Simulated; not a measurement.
# FH₆N₃Sn: single points with varied inputs

Aim: run FH₆N₃Sn under a spread of inputs, and see what each costs and gives.

The runs use an electronic-structure code, Gaussian basis; the settings change from run to run.

## Step 1: The geometry

The structure was relaxed beforehand with PBE0-D4 in a triple-zeta def2 set. Sn takes a core potential in def2 sets; no spin-orbit term is included.

SMILES `[NH2][Sn]([NH2])([NH2])[F]`, 11 atoms, charge 0, spin multiplicity 1.

Atoms are counted from 1 here; the program's logs count them from 0.

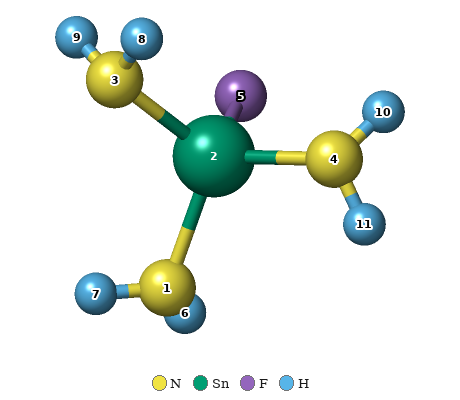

The geometry (nitrogen yellow, tin teal, fluorine purple, hydrogen blue); atoms are numbered from 1 in the order of the file.

## Step 2: B97/ANO-RCC-VTZP

Input file in.yaml:

```yaml
crystal:
  periodic: [false, false, false]
  atoms:
    - {symbol: N, position_ang: [-1.768225, 0.562061, -0.545074]}
    - {symbol: Sn, position_ang: [0.110427, 0.200486, 0.045663]}
    - {symbol: N, position_ang: [0.125022, -0.881125, 1.730576]}
    - {symbol: N, position_ang: [1.142552, -0.725767, -1.398595]}
    - {symbol: F, position_ang: [0.969818, 1.898733, 0.406938]}
    - {symbol: H, position_ang: [-1.912955, 1.504950, -0.882235]}
    - {symbol: H, position_ang: [-2.447600, 0.375926, 0.181526]}
    - {symbol: H, position_ang: [0.830238, -1.606904, 1.721055]}
    - {symbol: H, position_ang: [0.250492, -0.326498, 2.567431]}
    - {symbol: H, position_ang: [2.086003, -0.377362, -1.509155]}
    - {symbol: H, position_ang: [0.679626, -0.681501, -2.297429]}
basis:
  gaussian: {orbitals: ANO-RCC-VTZP}
hamiltonian: {xc: {name: B97}}
```

Command:

```bash
> dft run in.yaml --threads 4 --pin off --events-out ev --progress --plain --max-ram 10444MiB
```

Standard output:

```text
Functional definition: B97
  name "B97"
  cite "Becke, J. Chem. Phys. 107, 8554 (1997) doi:10.1063/1.475007"
  parameter cx = 0.1943
  parameter cx0 = 0.8094
  parameter cx1 = 0.5073
  parameter cx2 = 0.7481
  parameter css0 = 0.1737
  parameter css1 = 2.3487
  parameter css2 = -2.4868
  parameter cos0 = 0.9454
  parameter cos1 = 0.7471
  parameter cos2 = -4.5961
  exchange = spin_sum(e_x_unif_s*poly(b97_u_x, cx0, cx1, cx2)) + cx*exact_x
  correlation = spin_sum(e_c_pw_same_spin*poly(b97_u_same, css0, css1, css2))
      + integral(e_c_pw_opposite_spin*poly(b97_u_opposite, cos0, cos1, cos2))
2046 factors; their error is unknown
mean field evaluation 1: about -175339.0735 eV, gradient 1.1e2 eV
mean field evaluation 2: about -175301.7737 eV, gradient 1.6e2 eV
mean field evaluation 4: about -175360.0601 eV, gradient 1.2e1 eV
mean field evaluation 8: about -175360.3757 eV, gradient 3.3e-1 eV
mean field evaluation 16: about -175360.3758 eV, gradient 3.3e-5 eV
mean field -175360.37584282 eV, -6444.3749486916 hartree, gradient 3.3e-5 eV, S^2 0.000000; 0 other end points of the search recorded, 0 dependent functions left out
reference -175360.37590179 eV, -6444.3749508587 hartree; 43, 43 occupied and 229, 229 virtual orbitals, 2046 factors
Total energy: -175360.37590179 eV, -6444.3749508587 hartree
Relativity: scalar
```

Run time: 13 s. Hardware: 4 threads of Arm Neoverse V2, shared host; peak memory 1 GiB.

## Step 3: wB97M-V/x2c-TZVPPall

This run has multiplicity 3, a grid of angular degree 47.

in.yaml: that of step 2 with these lines changed.

```diff
@@ -15,3 +15,5 @@
 basis:
-  gaussian: {orbitals: ANO-RCC-VTZP}
-hamiltonian: {xc: {name: B97}}
+  gaussian: {orbitals: x2c-TZVPPall, final_grid: {core_spheres: 20, valence_spheres: 16, degree: 47}}
+magnetization: {spin_polarized: true, initial_magnetization: 2}
+hamiltonian: {xc: {name: wB97M-V}}
+output: {forces: true}
```

Launched as before.

Standard output:

```text
Functional definition: wB97M-V
  name "wB97M-V"
  cite "Mardirossian & Head-Gordon, J. Chem. Phys. 144, 214110 (2016) doi:10.1063/1.4952647"
  cite "Becke, J. Chem. Phys. 107, 8554 (1997) doi:10.1063/1.475007"
  cite "Vydrov & Van Voorhis, J. Chem. Phys. 133, 244103 (2010) doi:10.1063/1.3521275"
  # Of w^i u^j: cxij and so on, Table III.
  parameter omega = 0.3/bohr
  parameter cx = 0.15
  parameter cx01 = 1.007
  parameter cx10 = 0.259
  parameter css00 = 0.443
  parameter css04 = -1.437
  parameter css10 = -4.535
  parameter css20 = -3.390
  parameter css43 = 4.278
  parameter cos00 = 1.000
  parameter cos10 = 1.358
  parameter cos20 = 2.924
  parameter cos21 = -8.812
  parameter cos60 = -1.390
  parameter cos61 = 9.142
  parameter b = 6.0
  parameter c = 0.01
  gx(w, u) = 1 - cx + cx01*u + cx10*w
  gss(w, u) = css00 + css04*u^4 + css10*w + css20*w^2 + css43*w^4*u^3
  gos(w, u) = cos00 + cos10*w + (cos20 + cos21*u)*w^2 + (cos60 + cos61*u)*w^6
  exchange = spin_sum(e_x_unif_sr(omega)*gx(b97_w, b97_u_x)) + cx*exact_x_sr(omega) + exact_x_lr(omega)
  correlation = spin_sum(e_c_pw_mod_same_spin*gss(b97_w, b97_u_same))
      + integral(e_c_pw_mod_opposite_spin*gos(b97_w_opposite, b97_u_opposite)) + vv10(b, c)
1611 factors; their error is unknown
327 factors; integrals over basis functions are off by at most 5.8e-6 eV
mean field evaluation 1: about -175339.3422 eV, gradient 5.4e1 eV
mean field evaluation 2: about -175338.1666 eV, gradient 5.8e1 eV
mean field evaluation 4: about -175349.7493 eV, gradient 3.3e0 eV
mean field evaluation 8: about -175349.8346 eV, gradient 6.9e-1 eV
mean field evaluation 16: about -175350.3284 eV, gradient 8.9e-2 eV
mean field evaluation 32: about -175350.2621 eV, gradient 3.1e0 eV
mean field -175350.32840884 eV, -6444.0057123035 hartree, gradient 1.7e-5 eV, S^2 2.006184; 4 other end points of the search recorded, 0 dependent functions left out
the calculation of the forces begins
reference -175350.32845886 eV, -6444.0057141416 hartree; 44, 42 occupied and 224, 226 virtual orbitals, 1611 factors
Total energy: -175350.32845886 eV, -6444.0057141416 hartree
Relativity: scalar
Atom 0 at    -1.768225     0.562061    -0.545074 Å, force    -3.459153     0.801615    -0.661253 eV/Å
Atom 1 at     0.110427     0.200486     0.045663 Å, force     4.082488    -0.679799     0.827175 eV/Å
Atom 2 at     0.125022    -0.881125     1.730576 Å, force    -0.042944    -0.615641     0.635694 eV/Å
Atom 3 at     1.142552    -0.725767    -1.398595 Å, force     0.317368    -0.640816    -0.471086 eV/Å
Atom 4 at     0.969818     1.898733     0.406938 Å, force     0.589040     1.010429     0.238632 eV/Å
Atom 5 at    -1.912955     1.504950    -0.882235 Å, force    -0.455900     0.745222    -0.864536 eV/Å
Atom 6 at    -2.447600     0.375926     0.181526 Å, force    -1.271183    -0.517904     0.359923 eV/Å
Atom 7 at     0.830238    -1.606904     1.721055 Å, force     0.083579    -0.174747     0.023398 eV/Å
Atom 8 at     0.250492    -0.326498     2.567431 Å, force    -0.022226     0.064094     0.011849 eV/Å
Atom 9 at     2.086003    -0.377362    -1.509155 Å, force     0.066691     0.007845    -0.048023 eV/Å
Atom 10 at     0.679626    -0.681501    -2.297429 Å, force     0.112240    -0.000295    -0.051772 eV/Å
Dipole moment:    -0.685734    -0.060879    -0.300243 e Å
```

Wall time 32 s (4 threads of Arm Neoverse V2, shared host); peak memory 1.5 GiB.

Largest force 4.221 eV/Å, dipole 3.61 D, ⟨S²⟩ 2.006.

## Step 4: wB97M-V/def2-mTZVP

This run has a point charge of 2.00 e beside it, high accuracy.

in.yaml: that of step 3 with these lines changed.

```diff
@@ -15,5 +15,4 @@
 basis:
-  gaussian: {orbitals: x2c-TZVPPall, final_grid: {core_spheres: 20, valence_spheres: 16, degree: 47}}
-magnetization: {spin_polarized: true, initial_magnetization: 2}
+  gaussian: {orbitals: def2-mTZVP, point_charges: [{charge: 2.00, position_ang: [5.323, 0.750, 0.879]}]}
 hamiltonian: {xc: {name: wB97M-V}}
-output: {forces: true}
+accuracy: high
```

The command is unchanged.

Standard output (excerpt; [...] marks lines left out):

```text
Functional definition: wB97M-V
  name "wB97M-V"
  cite "Mardirossian & Head-Gordon, J. Chem. Phys. 144, 214110 (2016) doi:10.1063/1.4952647"
  cite "Becke, J. Chem. Phys. 107, 8554 (1997) doi:10.1063/1.475007"
  cite "Vydrov & Van Voorhis, J. Chem. Phys. 133, 244103 (2010) doi:10.1063/1.3521275"
  # Of w^i u^j: cxij and so on, Table III.
[...]
  gx(w, u) = 1 - cx + cx01*u + cx10*w
  gss(w, u) = css00 + css04*u^4 + css10*w + css20*w^2 + css43*w^4*u^3
  gos(w, u) = cos00 + cos10*w + (cos20 + cos21*u)*w^2 + (cos60 + cos61*u)*w^6
[...]
      + integral(e_c_pw_mod_opposite_spin*gos(b97_w_opposite, b97_u_opposite)) + vv10(b, c)
2662 factors; integrals over basis functions are off by at most 1.3e-8 eV
505 factors; integrals over basis functions are off by at most 2.4e-9 eV
[...]
mean field -13116.70434828 eV, -482.0299939777 hartree, gradient 9.3e-8 eV, S^2 0.000000; 0 other end points of the search recorded, 0 dependent functions left out
reference -13116.70435564 eV, -482.0299942483 hartree; 29, 29 occupied and 101, 101 virtual orbitals, 2662 factors
Total energy: -13116.70435564 eV, -482.0299942483 hartree
```

Run time: 32 s. Hardware: 4 threads of Arm Neoverse V2, shared host; peak memory 1 GiB.

## Step 5: r2SCAN50/def2-SVPD

This run has atoms shaken by 0.03 Å, a point charge of 2.00 e beside it, D3(BJ) dispersion, high accuracy.

Input file in.yaml:

```yaml
crystal:
  periodic: [false, false, false]
  atoms:
    - {symbol: N, position_ang: [-1.787429, 0.572290, -0.515214]}
    - {symbol: Sn, position_ang: [0.148849, 0.197000, 0.014568]}
    - {symbol: N, position_ang: [0.118330, -0.854466, 1.736759]}
    - {symbol: N, position_ang: [1.117744, -0.711456, -1.391936]}
    - {symbol: F, position_ang: [1.013806, 1.938822, 0.406097]}
    - {symbol: H, position_ang: [-1.870162, 1.484635, -0.878251]}
    - {symbol: H, position_ang: [-2.437083, 0.399225, 0.185406]}
    - {symbol: H, position_ang: [0.791290, -1.644741, 1.735536]}
    - {symbol: H, position_ang: [0.244555, -0.345413, 2.568163]}
    - {symbol: H, position_ang: [2.067578, -0.367573, -1.509335]}
    - {symbol: H, position_ang: [0.710953, -0.699458, -2.355430]}
basis:
  gaussian: {orbitals: def2-SVPD, point_charges: [{charge: 2.00, position_ang: [5.608, 0.722, 0.006]}]}
hamiltonian: {xc: {name: r2SCAN50}, dispersion: d3bj}
accuracy: high
output: {forces: true}
```

Launched as before.

Standard output (excerpt; [...] marks lines left out):

```text
Warning: the engine holds no damping parameters fitted to this dispersion correction and functional, so the run takes those fitted to r2scan50 beside the three-body term, which d3bj leaves out (hamiltonian.dispersion, under Limitations)
Functional definition: r2SCAN50
  name "r2SCAN50"
  cite "Bursch, Neugebauer, Ehlert & Grimme, J. Chem. Phys. 156, 134105 (2022) doi:10.1063/5.0086040"
  cite "Furness, Kaplan, Ning, Perdew & Sun, J. Phys. Chem. Lett. 11, 8208 (2020) doi:10.1021/acs.jpclett.0c02405"
  cite "Furness, Kaplan, Ning, Perdew & Sun, J. Phys. Chem. Lett. 11, 9248 (2020) doi:10.1021/acs.jpclett.0c03077"
  parent r2scan
[...]
3540 factors; integrals over basis functions are off by at most 3.2e-9 eV
[...]
mean field -13107.51042593 eV, -481.6921235634 hartree, gradient 3.7e-8 eV, S^2 0.000000; 0 other end points of the search recorded, 0 dependent functions left out
[...]
reference -13107.51042674 eV, -481.6921235929 hartree; 29, 29 occupied and 134, 134 virtual orbitals, 3540 factors
[...]
Atom 0 at    -1.787429     0.572290    -0.515214 Å, force     3.012253    -0.699705    -0.905312 eV/Å
Atom 1 at     0.148849     0.197000     0.014568 Å, force    -3.389963     1.005055     1.749346 eV/Å
Atom 2 at     0.118330    -0.854466     1.736759 Å, force     1.528169    -1.391448    -1.624754 eV/Å
Atom 3 at     1.117744    -0.711456    -1.391936 Å, force     1.390313    -0.193537    -2.670714 eV/Å
Atom 4 at     1.013806     1.938822     0.406097 Å, force     0.508824    -0.719164    -0.286032 eV/Å
Atom 5 at    -1.870162     1.484635    -0.878251 Å, force    -0.477396     0.973717    -0.404657 eV/Å
Atom 6 at    -2.437083     0.399225     0.185406 Å, force    -1.266579    -0.265251     1.394088 eV/Å
Atom 7 at     0.791290    -1.644741     1.735536 Å, force    -1.039715     0.848642     0.108723 eV/Å
Atom 8 at     0.244555    -0.345413     2.568163 Å, force    -0.026737     0.694210     1.097150 eV/Å
Atom 9 at     2.067578    -0.367573    -1.509335 Å, force    -0.397725    -0.300797    -0.075372 eV/Å
Atom 10 at     0.710953    -0.699458    -2.355430 Å, force     0.324821    -0.091023     1.545915 eV/Å
Dipole moment:    -0.494404    -0.290327    -0.111554 e Å
```

Wall time 15 s (4 threads of Arm Neoverse V2, shared host); peak memory 1 GiB.

Largest force 3.945 eV/Å, dipole 2.81 D.

(Continued in part 2 of 2.)
